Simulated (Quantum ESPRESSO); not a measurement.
# Zone-centre vibrations of ZrO₂

ZrO₂ (space group P4₂/nmc, No. 137), a = 3.556 Å and c = 5.108 Å. Zone-centre modes computed with LDA in Quantum ESPRESSO (a plane-wave cutoff of 1143 eV and 8 × 8 × 6 k-points), at the computed lattice constants. Each line is drawn with a width of 12 cm⁻¹, chosen for the plot; the lines are those of transverse modes, and the longitudinal ones of polar modes lie higher.

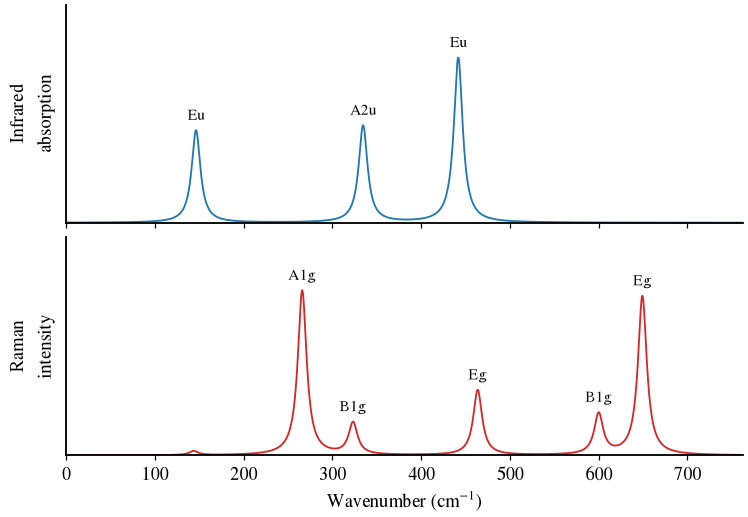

The primitive cell has six atoms, so there are 15 optical modes at the zone centre; they fall on ten frequencies. The strongest infrared line is the Eu one at 441.8 cm⁻¹. The strongest Raman line is the A1g one at 266.0 cm⁻¹. The crystal has a centre of inversion, so no mode shows in both spectra. The mode at 663 cm⁻¹ has next to no strength in either spectrum.

| frequency (cm⁻¹) | modes | symmetry | infrared (strongest = 100) | Raman (strongest = 100) |
| --- | --- | --- | --- | --- |
| 143.7 | 2 | Eg | 0 | 2.5 |
| 146.4 | 2 | Eu | 56 | 0 |
| 266.0 | 1 | A1g | 0 | 100 |
| 323.3 | 1 | B1g | 0 | 19 |
| 334.6 | 1 | A2u | 59 | 0 |
| 441.8 | 2 | Eu | 100 | 0 |
| 463.7 | 2 | Eg | 0 | 40 |
| 600.0 | 1 | B1g | 0 | 25 |
| 649.2 | 2 | Eg | 0 | 96 |
| 663.4 | 1 | B2u | 0 | 0 |

Pure ZrO₂ takes this form only at high temperature.

Wall times in the study that this comes from, which may hold more runs than are used here (LDA, ZrO2, 6 atoms, k-mesh 8×8×6, cutoff 84 Ry), on shared hosts:

| program | run | hardware | wall time |
| --- | --- | --- | --- |
| Quantum ESPRESSO's pw.x | SCF | 16 MPI ranks of Intel Xeon 6975P-C (Granite Rapids) | 18 s |
| Quantum ESPRESSO's ph.x | phonons by linear response | 16 MPI ranks of Intel Xeon 6975P-C (Granite Rapids) | 17 min |
| Quantum ESPRESSO's dynmat.x | zone-centre modes, IR and Raman | 1 thread of Intel Xeon 6975P-C (Granite Rapids) | 0.67 s |

Each time is that of one step. Some steps read the files of earlier runs, which need not all be listed here.

[This study's Quantum ESPRESSO runs used a patched development version (8.0dev).]
